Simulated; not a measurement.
## Single-point calculation of C₂H₁₁NSi

C₂H₁₁NSi, computed with RKS PBE0-D4/def2-TZVPP.

The geometry is the reactant side of a reaction. The reaction was set up to form Si1–H9 and N2–H8 and to break Si1–N2 and H8–H9 (atoms counted from 1 in the order of the input); sticks are drawn by distance alone. The geometry comes from this level: PBE0-D4/def2-TZVP.

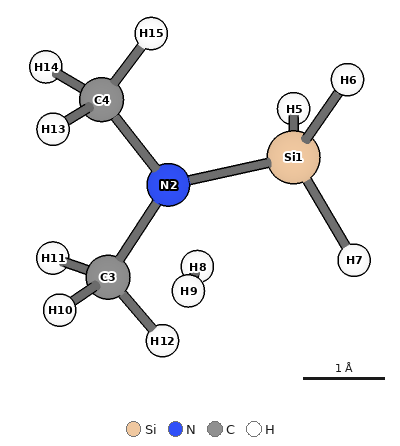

Figure 1. The input geometry (ball-and-stick view, seen at a tilt; atoms are numbered from 1 in the order of the input). Bond lengths as drawn: C–H 1.09 to 1.10 Å, C–N 1.44 Å, H–H 0.75 Å, H–Si 1.49 to 1.50 Å and N–Si 1.72 Å.

**Key numbers**

| quantity | value |
| --- | --- |
| outcome | converged |
| total energy | −11614.3814 eV |
| mean-field energy | −11614.1392 eV |
| dispersion energy | −0.2422 eV |
| SCF solution under orbital rotations | stable |
| HOMO | −6.48 eV |
| LUMO | 0.53 eV |
| hardware | 8 threads of Arm Neoverse V1, 23 GiB of memory available, shared host |
| wall time | 1.9 s (CPU time 13 s) |
| peak memory | 0.72 GiB |

**Input**
```yaml
crystal:
  periodic: [false, false, false]
  atoms:
    - {symbol: Si, position_ang: [0.381049, 1.688399, 0.377787]}
    - {symbol: N, position_ang: [-0.128773, 0.114588, -0.092211]}
    - {symbol: C, position_ang: [0.170002, -0.394189, -1.408981]}
    - {symbol: C, position_ang: [-1.290887, -0.493626, 0.509163]}
    - {symbol: H, position_ang: [-0.431629, 2.813460, -0.182880]}
    - {symbol: H, position_ang: [0.293525, 1.772081, 1.859194]}
    - {symbol: H, position_ang: [1.779272, 1.873351, -0.091223]}
    - {symbol: H, position_ang: [1.463479, -1.561825, 1.033627]}
    - {symbol: H, position_ang: [1.800913, -2.191763, 1.257994]}
    - {symbol: H, position_ang: [0.330738, -1.478803, -1.371236]}
    - {symbol: H, position_ang: [-0.638435, -0.203838, -2.130832]}
    - {symbol: H, position_ang: [1.082949, 0.062605, -1.797446]}
    - {symbol: H, position_ang: [-1.157536, -1.580105, 0.582826]}
    - {symbol: H, position_ang: [-2.210952, -0.310842, -0.066103]}
    - {symbol: H, position_ang: [-1.443716, -0.109392, 1.520122]}
basis:
  gaussian: {orbitals: def2-TZVPP}
hamiltonian: {xc: pbe0, dispersion: d4}
output: {orbitals: {seedname: orbitals}}
```

Launch command:
```bash
dft run in.yaml --threads 8 --pin off --events-out ev --progress --plain --max-ram 19148MiB
```

**The program's output**
```
Functional definition: PBE0
  name "PBE0"
  cite "Adamo & Barone, J. Chem. Phys. 110, 6158 (1999) doi:10.1063/1.478522"
  cite "Perdew, Burke & Ernzerhof, Phys. Rev. Lett. 77, 3865 (1996) doi:10.1103/PhysRevLett.77.3865"
  parent pbe
  parameter a = 0.25
  parameter kappa = 0.804
  parameter beta = 0.06672455060314922
  exchange = (1 - a)*pbe_x(kappa = kappa, mu = beta*pi^2/3) + a*exact_x
  correlation = pbe_c(beta = beta)
1455 factors; their error is unknown
mean field evaluation 1: about -11606.1753 eV, gradient 6.0e1 eV
mean field evaluation 2: about -11595.7448 eV, gradient 8.9e1 eV
mean field evaluation 4: about -11614.0931 eV, gradient 4.7e0 eV
mean field evaluation 8: about -11614.1311 eV, gradient 2.8e-2 eV
mean field evaluation 16: about -11614.1392 eV, gradient 5.5e-5 eV
mean field -11614.13915578 eV, -426.8117416287 hartree, gradient 5.5e-5 eV, S^2 0.000000; 0 other end points of the search recorded, 0 dependent functions left out
reference -11614.13919375 eV, -426.8117430240 hartree; 22, 22 occupied and 267, 267 virtual orbitals, 1455 factors
Total energy: -11614.38135898 eV, -426.8206424319 hartree
```

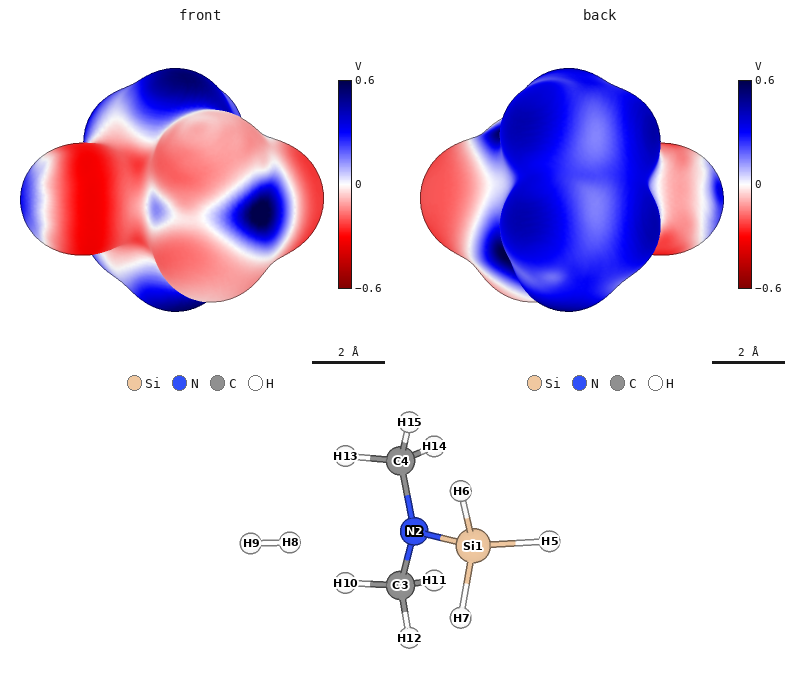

Figure 2. The electrostatic potential painted on the density surface at 0.001 e/bohr³, seen at a tilt and from behind; red is negative and blue positive. The bare structure is drawn below in the same view.

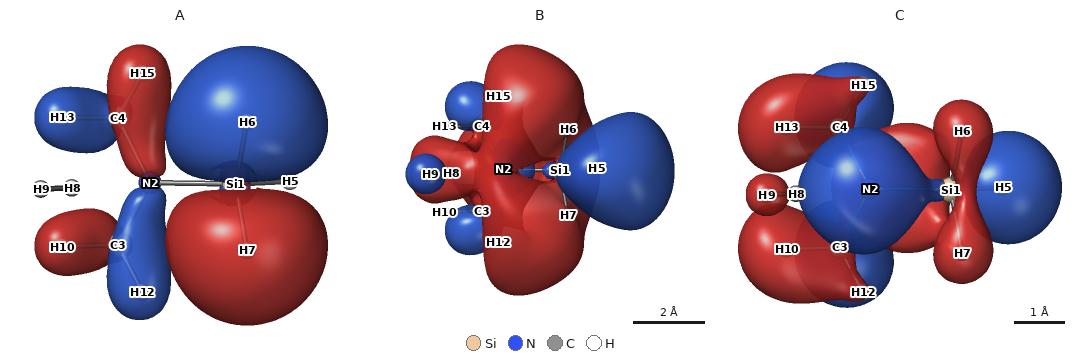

Figure 3. Three frontier orbitals at ±0.05 Å⁻³ᐟ² (blue and red are the two phases). A is the HOMO−1 (−9.50 eV). By Hirshfeld shares it lies mainly on Si1 (40 %), H6 (25 %) and H7 (25 %). C is the HOMO (−6.48 eV). Its weight (Hirshfeld) is mainly on N2 (50 %) and Si1 (10 %). B is the LUMO (0.53 eV). It is spread over the whole complex. The HOMO–LUMO gap is 7.01 eV between the orbital energies.

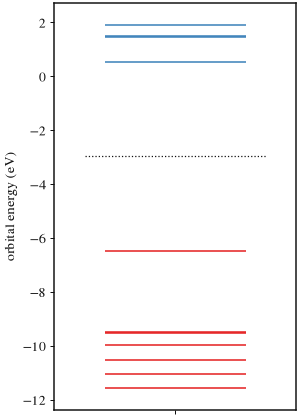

Figure 4. Orbital energies near the frontier; the dotted line parts filled from empty levels, and levels within 0.02 eV of each other stand side by side. Highest filled −6.48 eV, lowest empty 0.53 eV, 7.01 eV apart.
